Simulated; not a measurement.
# Structure of KCdF₃

KCdF₃, orthorhombic, space group Pnma (No. 62), with a = 6.084 Å, b = 8.417 Å and c = 5.908 Å. Cell and atoms were relaxed with LDA.

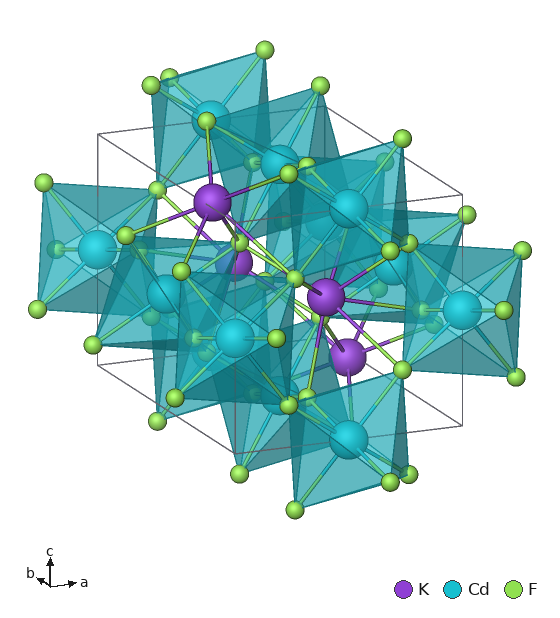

The Cd atoms sit inside the shaded polyhedra. Thin lines mark the conventional cell. Atoms beyond the cell are drawn where they complete the neighbours of those inside.

Around each K lie eight F, 2.55–2.98 Å away. Around each Cd lie six F, at the corners of an octahedron, 2.18–2.19 Å away. The CdF₆ octahedra share corners with one another. The bonds link all atoms into one three-dimensional net.

The conventional cell holds 4 formula units in 302.6 Å³, which makes a density of 4.58 g/cm³. The run says nothing on whether this crystal structure is the stable one.

Cost of the run (cell relaxation, LDA, KCdF3, 20 atoms, k-mesh 5×4×5, cutoff 420 eV): 3.6 min of wall time on 2 threads of Arm Neoverse V2, shared host.
